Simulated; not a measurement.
C₄H₂Zn: molecular dynamics

C₄H₂Zn (Zn(CCH)2), computed with RKS BLYP-d4/def2-SVP.

The geometry comes from this level: r2SCAN-D4/def2-SVP. Figures and captions count atoms from 1; the log counts them from 0 in places.

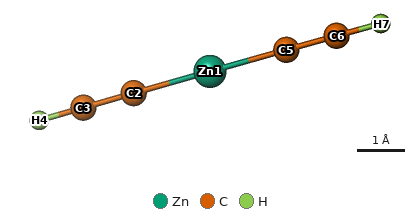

Figure 1. The starting structure (ball-and-stick view, seen at a tilt; atoms are numbered from 1 in the order of the input). Sticks mark near contacts. Bond lengths as drawn: C–C 1.22 Å, C–H 1.08 Å and C–Zn 1.86 Å.

Key numbers:

| quantity | value |
| --- | --- |
| outcome | finished |
| mean temperature over the second half | 1034 K |
| trajectory | 15 steps, 15 fs |
| ensemble | nve |
| temperature in the input | 1500 K |
| time step | 1 fs |
| potential energy (last step) | −52587.1479 eV |
| mean-field energy (last step) | −52586.8692 eV |
| dispersion energy (last step) | −0.2788 eV |
| SCF solution under orbital rotations (last step) | stable |
| largest force (length of the vector) (last step) | 1.994 eV/Å |
| dipole moment (last step) | 0.61 D |
| hardware | 4 threads of Arm Neoverse V2, 23 GiB of memory available, shared host |
| wall time | 17 s (CPU time 60 s) |
| peak memory | 0.13 GiB |

So short a trajectory is not equilibrated.

Input file:
```yaml
crystal:
  periodic: [false, false, false]
  atoms:
    - {symbol: Zn, position_ang: [0.002702, 0.006285, 0.000023]}
    - {symbol: C, position_ang: [0.003072, -0.004165, 1.859560]}
    - {symbol: C, position_ang: [0.001106, -0.014891, 3.083624]}
    - {symbol: H, position_ang: [-0.000018, -0.023676, 4.160330]}
    - {symbol: C, position_ang: [0.000441, 0.013036, -1.859530]}
    - {symbol: C, position_ang: [-0.001447, 0.012133, -3.083642]}
    - {symbol: H, position_ang: [-0.005836, 0.011288, -4.160376]}
basis:
  gaussian: {orbitals: def2-SVP}
hamiltonian: {xc: {name: BLYP}, dispersion: d4}
md: {timestep: 1 fs, n_steps: 15, ensemble: nve, temperature: 1500, initial_velocities: maxwell_boltzmann, seed: 302}
scf: {omitted_lower_state_checks: [starts]}
```

Launched with:
```bash
dft run in.yaml --threads 4 --pin off --events-out ev --progress --plain --max-ram 3916MiB
```

What the program printed:
```
Functional definition: BLYP
  name "BLYP"
  cite "Becke, Phys. Rev. A 38, 3098 (1988) doi:10.1103/PhysRevA.38.3098"
  cite "Lee, Yang & Parr, Phys. Rev. B 37, 785 (1988) doi:10.1103/PhysRevB.37.785"
  parameter beta = 0.0042
  parameter a = 0.04918
  parameter b = 0.132
  parameter c = 0.2533
  parameter d = 0.349
  exchange = b88_x(beta = beta)
  correlation = lyp_c(a = a, b = b, c = c, d = d)
these checks for a lower state are left out or cut short: starts
1106 factors; their error is unknown
mean field evaluation 1: about -52566.1372 eV, gradient 1.0e2 eV
mean field evaluation 2: about -52480.4318 eV, gradient 1.9e2 eV
mean field evaluation 4: about -52581.9834 eV, gradient 4.7e1 eV
mean field evaluation 8: about -52587.2240 eV, gradient 2.9e-2 eV
mean field evaluation 16: about -52587.1812 eV, gradient 2.5e-5 eV
mean field -52587.18118431 eV, -1932.5432636519 hartree, gradient 2.5e-5 eV, S^2 0.000000; 0 other end points of the search recorded, 0 dependent functions left out
the calculation of the forces begins
reference -52587.18152707 eV, -1932.5432762478 hartree; 28, 28 occupied and 69, 69 virtual orbitals, 1106 factors
md step     0: t =     0.00 fs  T =  1500.0 K  F+E_penalty+E_count = -52587.46331598 eV  E_kin = 0.969450 eV  conserved = -52586.49386599 eV  (31 SCF iters)
these checks for a lower state are left out or cut short: starts, cluster_reference, orbital_swaps, neighbouring_geometries, increment
1106 factors; their error is unknown
mean field -52587.13009972 eV, -1932.5413863278 hartree, gradient 1.4e-5 eV, S^2 0.000000; 0 other end points of the search recorded, 0 dependent functions left out
[... from here on the field's lines of each further geometry are left out, up to the last ...]
md step     1: t =     1.00 fs  T =  1428.2 K  F+E_penalty+E_count = -52587.41217329 eV  E_kin = 0.923028 eV  conserved = -52586.48914570 eV  (34 SCF iters, 5 dispersion substeps)
md step     2: t =     2.00 fs  T =  1327.6 K  F+E_penalty+E_count = -52587.34036461 eV  E_kin = 0.858055 eV  conserved = -52586.48230992 eV  (33 SCF iters, 5 dispersion substeps)
md step     3: t =     3.00 fs  T =  1320.3 K  F+E_penalty+E_count = -52587.33936283 eV  E_kin = 0.853300 eV  conserved = -52586.48606322 eV  (33 SCF iters, 5 dispersion substeps)
md step     4: t =     4.00 fs  T =  1349.3 K  F+E_penalty+E_count = -52587.36318500 eV  E_kin = 0.872041 eV  conserved = -52586.49114436 eV  (33 SCF iters, 5 dispersion substeps)
md step     5: t =     5.00 fs  T =  1311.9 K  F+E_penalty+E_count = -52587.33779246 eV  E_kin = 0.847864 eV  conserved = -52586.48992830 eV  (34 SCF iters, 5 dispersion substeps)
md step     6: t =     6.00 fs  T =  1219.1 K  F+E_penalty+E_count = -52587.27435856 eV  E_kin = 0.787885 eV  conserved = -52586.48647400 eV  (34 SCF iters, 5 dispersion substeps)
md step     7: t =     7.00 fs  T =  1143.3 K  F+E_penalty+E_count = -52587.22344771 eV  E_kin = 0.738917 eV  conserved = -52586.48453027 eV  (32 SCF iters, 5 dispersion substeps)
md step     8: t =     8.00 fs  T =  1127.9 K  F+E_penalty+E_count = -52587.21461380 eV  E_kin = 0.728942 eV  conserved = -52586.48567191 eV  (35 SCF iters, 5 dispersion substeps)
md step     9: t =     9.00 fs  T =  1145.0 K  F+E_penalty+E_count = -52587.22950558 eV  E_kin = 0.739983 eV  conserved = -52586.48952243 eV  (34 SCF iters, 5 dispersion substeps)
md step    10: t =    10.00 fs  T =  1113.3 K  F+E_penalty+E_count = -52587.21157410 eV  E_kin = 0.719494 eV  conserved = -52586.49208047 eV  (33 SCF iters, 5 dispersion substeps)
md step    11: t =    11.00 fs  T =   997.3 K  F+E_penalty+E_count = -52587.13181855 eV  E_kin = 0.644533 eV  conserved = -52586.48728559 eV  (34 SCF iters, 5 dispersion substeps)
md step    12: t =    12.00 fs  T =   904.4 K  F+E_penalty+E_count = -52587.06553138 eV  E_kin = 0.584533 eV  conserved = -52586.48099883 eV  (34 SCF iters, 5 dispersion substeps)
md step    13: t =    13.00 fs  T =   944.2 K  F+E_penalty+E_count = -52587.09643612 eV  E_kin = 0.610235 eV  conserved = -52586.48620093 eV  (34 SCF iters, 5 dispersion substeps)
md step    14: t =    14.00 fs  T =  1025.1 K  F+E_penalty+E_count = -52587.15495340 eV  E_kin = 0.662531 eV  conserved = -52586.49242235 eV  (34 SCF iters, 5 dispersion substeps)
the calculation of the forces begins
reference -52586.86915921 eV, -1932.5317969409 hartree; 28, 28 occupied and 69, 69 virtual orbitals, 1106 factors
these checks for a lower state are left out or cut short: starts
1106 factors; their error is unknown
mean field -52586.86881564 eV, -1932.5317843150 hartree, gradient 2.7e-5 eV, S^2 0.000000; 0 other end points of the search recorded, 0 dependent functions left out
the calculation of the forces begins
reference -52586.86915921 eV, -1932.5317969409 hartree; 28, 28 occupied and 69, 69 virtual orbitals, 1106 factors
md step    15: t =    15.00 fs  T =  1016.3 K  F+E_penalty+E_count = -52587.14756615 eV  E_kin = 0.656841 eV  conserved = -52586.49072505 eV  (16 SCF iters, 5 dispersion substeps)
```

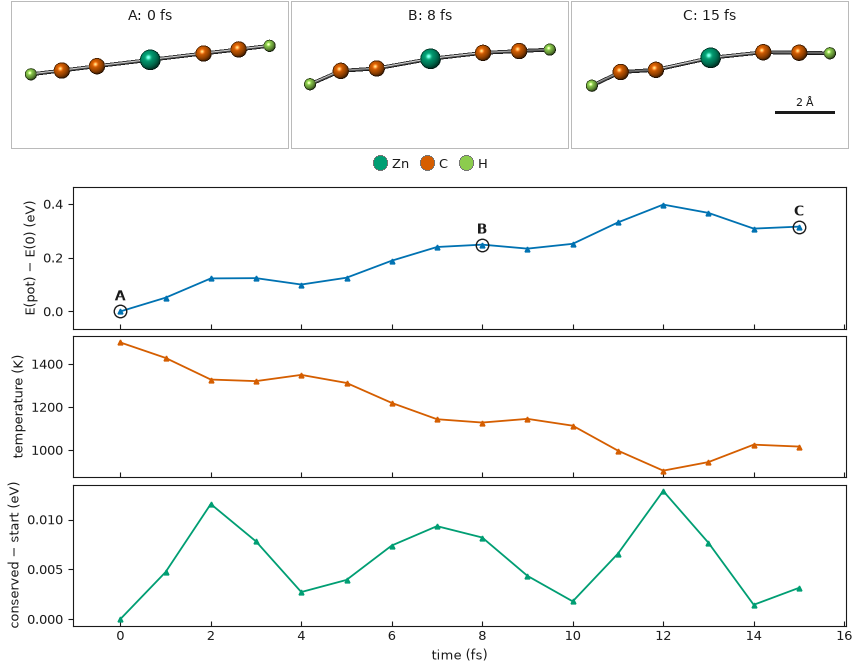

Figure 2. Frames of the molecular dynamics (ball-and-stick, seen at an oblique angle) above the curves, on which the letters mark them. The trajectory kept here has 16 frames over 15 fs. The temperature starts at 1500 K, ranges from 904 to 1500 K and averages 1034 K over the second half. The potential energy ends 0.316 eV above its first value. The conserved quantity stays within 0.013 eV. After an unweighted best fit of the last frame on the first, the root-mean-square displacement is 0.24 Å.

```
Total energy: -52587.14790972 eV, -1932.5420408330 hartree
Atom 0 at    -0.031911    -0.070564     0.014712 Å, force     0.183906     0.282945    -0.938146 eV/Å
Atom 1 at     0.243376     0.045582     1.877730 Å, force    -0.445707    -0.037468     0.559859 eV/Å
Atom 2 at    -0.018969     0.131027     3.086335 Å, force    -0.200032    -0.161258    -0.626474 eV/Å
Atom 3 at    -0.391710     0.160546     4.105499 Å, force     0.349128     0.070819    -0.009372 eV/Å
Atom 4 at    -0.168644     0.079634    -1.927897 Å, force     0.143479    -0.550134     1.911600 eV/Å
Atom 5 at     0.143715     0.109492    -3.113723 Å, force     0.003050     1.179940    -1.607150 eV/Å
Atom 6 at     0.291804     0.526464    -4.134012 Å, force    -0.033823    -0.784844     0.709684 eV/Å
Dipole moment:    -0.098472     0.003751     0.079889 e Å
Checks for a lower state left out: starts
```

Trajectory as extended XYZ (Å, eV, eV/Å), 16 frames, from step=0 to step=15:
```
7
Properties=species:S:1:pos:R:3:forces:R:3 step=0 time_fs=0.0 energy=-52587.46332 temperature=1500.0
Zn    0.0027    0.0063    0.0000    0.0000   0.0012   0.0000
C     0.0031   -0.0042    1.8596   -0.0006   0.0018  -0.3457
C     0.0011   -0.0149    3.0836    0.0012  -0.0018   0.4632
H     0.0000   -0.0237    4.1603   -0.0006  -0.0015   0.1759
C     0.0004    0.0130   -1.8595    0.0036  -0.0016   0.3456
C    -0.0014    0.0121   -3.0836   -0.0069   0.0007  -0.4631
H    -0.0058    0.0113   -4.1604    0.0033   0.0012  -0.1759
7
Properties=species:S:1:pos:R:3:forces:R:3 step=1 time_fs=1.0 energy=-52587.41217 temperature=1428.2
Zn    0.0003    0.0011    0.0013    0.0240   0.0141   0.0577
C     0.0196   -0.0008    1.8653    0.0094   0.0011  -1.6451
C     0.0010   -0.0047    3.0774   -0.0829  -0.0238   1.9820
H    -0.0394   -0.0145    4.1611    0.0478   0.0120  -0.1236
C    -0.0121    0.0190   -1.8594    0.0417  -0.0685  -0.5849
C     0.0098    0.0156   -3.0930   -0.0618   0.0565   2.1198
H     0.0097    0.0665   -4.1312    0.0218   0.0086  -1.8057
7
Properties=species:S:1:pos:R:3:forces:R:3 step=2 time_fs=2.0 energy=-52587.34036 temperature=1327.6
Zn   -0.0021   -0.0041    0.0027    0.0498   0.0258   0.0839
C     0.0361    0.0025    1.8698    0.0436  -0.0123  -2.6522
C     0.0009    0.0055    3.0727   -0.2074  -0.0328   3.1609
H    -0.0783   -0.0052    4.1606    0.1112   0.0253  -0.3531
C    -0.0246    0.0248   -1.8597    0.1034  -0.1354  -1.2709
C     0.0209    0.0190   -3.1007   -0.1506   0.0316   3.6403
H     0.0255    0.1219   -4.1192    0.0501   0.0978  -2.6089
7
Properties=species:S:1:pos:R:3:forces:R:3 step=3 time_fs=3.0 energy=-52587.33936 temperature=1320.3
Zn   -0.0045   -0.0093    0.0040    0.0752   0.0374   0.0550
C     0.0527    0.0058    1.8721    0.0820  -0.0323  -3.1017
C     0.0005    0.0157    3.0706   -0.3309  -0.0332   3.6387
H    -0.1161    0.0044    4.1567    0.1697   0.0367  -0.4032
C    -0.0371    0.0306   -1.8610    0.1668  -0.1918  -1.5632
C     0.0320    0.0225   -3.1054   -0.2307   0.1323   3.2633
H     0.0417    0.1782   -4.1322    0.0679   0.0510  -1.8889
7
Properties=species:S:1:pos:R:3:forces:R:3 step=4 time_fs=4.0 energy=-52587.36319 temperature=1349.3
Zn   -0.0069   -0.0145    0.0054    0.0974   0.0504  -0.0368
C     0.0693    0.0091    1.8719    0.0978  -0.0485  -2.8692
C    -0.0001    0.0259    3.0715   -0.4018  -0.0343   3.2647
H    -0.1523    0.0143    4.1490    0.2006   0.0454  -0.2433
C    -0.0494    0.0362   -1.8636    0.2154  -0.2338  -1.4999
C     0.0428    0.0261   -3.1076   -0.2699   0.4415   1.6822
H     0.0586    0.2349   -4.1634    0.0605  -0.2207  -0.2976
7
Properties=species:S:1:pos:R:3:forces:R:3 step=5 time_fs=5.0 energy=-52587.33779 temperature=1311.9
Zn   -0.0093   -0.0197    0.0067    0.1145   0.0654  -0.1844
C     0.0860    0.0124    1.8694    0.0705  -0.0517  -2.0332
C    -0.0010    0.0360    3.0749   -0.3859  -0.0450   2.1648
H    -0.1866    0.0246    4.1390    0.1916   0.0513   0.0751
C    -0.0615    0.0416   -1.8674    0.2456  -0.2659  -1.2235
C     0.0535    0.0301   -3.1084   -0.2724   0.8214   0.0704
H     0.0761    0.2896   -4.1973    0.0361  -0.5755   1.1308
7
Properties=species:S:1:pos:R:3:forces:R:3 step=6 time_fs=6.0 energy=-52587.27436 temperature=1219.1
Zn   -0.0116   -0.0249    0.0080    0.1254   0.0821  -0.3702
C     0.1028    0.0156    1.8653   -0.0045  -0.0383  -0.8330
C    -0.0022    0.0461    3.0801   -0.2889  -0.0702   0.6984
H    -0.2190    0.0354    4.1297    0.1539   0.0559   0.4203
C    -0.0734    0.0469   -1.8722    0.2645  -0.2951  -0.8821
C     0.0639    0.0347   -3.1091   -0.2604   1.1324  -1.0034
H     0.0939    0.3387   -4.2205    0.0100  -0.8669   1.9702
7
Properties=species:S:1:pos:R:3:forces:R:3 step=7 time_fs=7.0 energy=-52587.22345 temperature=1143.3
Zn   -0.0139   -0.0300    0.0093    0.1307   0.0999  -0.5710
C     0.1196    0.0188    1.8605   -0.1154  -0.0113   0.4436
C    -0.0037    0.0561    3.0858   -0.1610  -0.1081  -0.6882
H    -0.2500    0.0468    4.1244    0.1255   0.0607   0.6165
C    -0.0852    0.0518   -1.8777    0.2834  -0.3269  -0.5857
C     0.0741    0.0403   -3.1106   -0.2570   1.3158  -1.4323
H     0.1118    0.3796   -4.2247   -0.0063  -1.0301   2.2171
7
Properties=species:S:1:pos:R:3:forces:R:3 step=8 time_fs=8.0 energy=-52587.21461 temperature=1127.9
Zn   -0.0163   -0.0352    0.0105    0.1317   0.1181  -0.7625
C     0.1362    0.0220    1.8561   -0.2425   0.0222   1.5623
C    -0.0052    0.0660    3.0910   -0.0687  -0.1524  -1.6572
H    -0.2798    0.0587    4.1250    0.1519   0.0661   0.5417
C    -0.0967    0.0565   -1.8837    0.3131  -0.3637  -0.3920
C     0.0841    0.0469   -3.1133   -0.2828   1.3399  -1.2106
H     0.1296    0.4106   -4.2078   -0.0027  -1.0301   1.9183
7
Properties=species:S:1:pos:R:3:forces:R:3 step=9 time_fs=9.0 energy=-52587.22951 temperature=1145.0
Zn   -0.0186   -0.0403    0.0115    0.1307   0.1367  -0.9241
C     0.1527    0.0252    1.8529   -0.3663   0.0546   2.3838
C    -0.0069    0.0759    3.0949   -0.0495  -0.1944  -2.1079
H    -0.3081    0.0713    4.1308    0.2487   0.0705   0.2172
C    -0.1079    0.0610   -1.8900    0.3580  -0.4049  -0.3010
C     0.0939    0.0545   -3.1169   -0.3568   1.1550  -0.3139
H     0.1475    0.4317   -4.1725    0.0351  -0.8176   1.0458
7
Properties=species:S:1:pos:R:3:forces:R:3 step=10 time_fs=10.0 energy=-52587.21157 temperature=1113.3
Zn   -0.0208   -0.0454    0.0125    0.1300   0.1560  -1.0417
C     0.1689    0.0284    1.8516   -0.4715   0.0794   2.8528
C    -0.0086    0.0855    3.0970   -0.0928  -0.2261  -2.1431
H    -0.3340    0.0846    4.1387    0.3880   0.0719  -0.2113
C    -0.1189    0.0650   -1.8965    0.4109  -0.4468  -0.2530
C     0.1034    0.0631   -3.1208   -0.4897   0.7190   1.1972
H     0.1656    0.4450   -4.1272    0.1250  -0.3533  -0.4010
7
Properties=species:S:1:pos:R:3:forces:R:3 step=11 time_fs=11.0 energy=-52587.13182 temperature=997.3
Zn   -0.0231   -0.0505    0.0132    0.1316   0.1768  -1.1091
C     0.1847    0.0317    1.8527   -0.5475   0.0918   2.9668
C    -0.0103    0.0950    3.0975   -0.1611  -0.2429  -1.9328
H    -0.3562    0.0985    4.1445    0.5193   0.0695  -0.5770
C    -0.1295    0.0688   -1.9032    0.4504  -0.4842  -0.1372
C     0.1125    0.0723   -3.1238   -0.6565   0.1372   2.8424
H     0.1850    0.4549   -4.0857    0.2638   0.2519  -2.0530
7
Properties=species:S:1:pos:R:3:forces:R:3 step=12 time_fs=12.0 energy=-52587.06553 temperature=904.4
Zn   -0.0253   -0.0556    0.0139    0.1368   0.2000  -1.1272
C     0.2001    0.0351    1.8561   -0.5869   0.0882   2.7502
C    -0.0122    0.1043    3.0964   -0.2190  -0.2432  -1.6138
H    -0.3735    0.1131    4.1449    0.5985   0.0648  -0.7666
C    -0.1397    0.0721   -1.9100    0.4457  -0.5131   0.1688
C     0.1211    0.0816   -3.1244   -0.7526  -0.2023   3.5221
H     0.2069    0.4673   -4.0639    0.3775   0.6057  -2.9336
7
Properties=species:S:1:pos:R:3:forces:R:3 step=13 time_fs=13.0 energy=-52587.09644 temperature=944.2
Zn   -0.0275   -0.0606    0.0143    0.1468   0.2263  -1.1007
C     0.2150    0.0386    1.8617   -0.5846   0.0660   2.2418
C    -0.0143    0.1134    3.0939   -0.2458  -0.2280  -1.2689
H    -0.3850    0.1283    4.1379    0.5986   0.0610  -0.7284
C    -0.1496    0.0751   -1.9167    0.3770  -0.5329   0.7074
C     0.1291    0.0907   -3.1223   -0.6441   0.0373   2.4573
H     0.2323    0.4854   -4.0701    0.3521   0.3702  -2.3084
7
Properties=species:S:1:pos:R:3:forces:R:3 step=14 time_fs=14.0 energy=-52587.15495 temperature=1025.1
Zn   -0.0297   -0.0656    0.0146    0.1623   0.2546  -1.0353
C     0.2294    0.0421    1.8691   -0.5373   0.0240   1.4909
C    -0.0165    0.1223    3.0905   -0.2355  -0.1996  -0.9397
H    -0.3908    0.1441    4.1239    0.5110   0.0619  -0.4596
C    -0.1593    0.0776   -1.9229    0.2595  -0.5450   1.3634
C     0.1365    0.0998   -3.1181   -0.3409   0.6415   0.3314
H     0.2612    0.5071   -4.0985    0.1809  -0.2374  -0.7510
7
Properties=species:S:1:pos:R:3:forces:R:3 step=15 time_fs=15.0 energy=-52587.14757 temperature=1016.3
Zn   -0.0319   -0.0706    0.0147    0.1839   0.2829  -0.9381
C     0.2434    0.0456    1.8777   -0.4457  -0.0375   0.5599
C    -0.0190    0.1310    3.0863   -0.2000  -0.1613  -0.6265
H    -0.3917    0.1605    4.1055    0.3491   0.0708  -0.0094
C    -0.1686    0.0796   -1.9279    0.1435  -0.5501   1.9116
C     0.1437    0.1095   -3.1137    0.0031   1.1799  -1.6072
H     0.2918    0.5265   -4.1340   -0.0338  -0.7848   0.7097
```
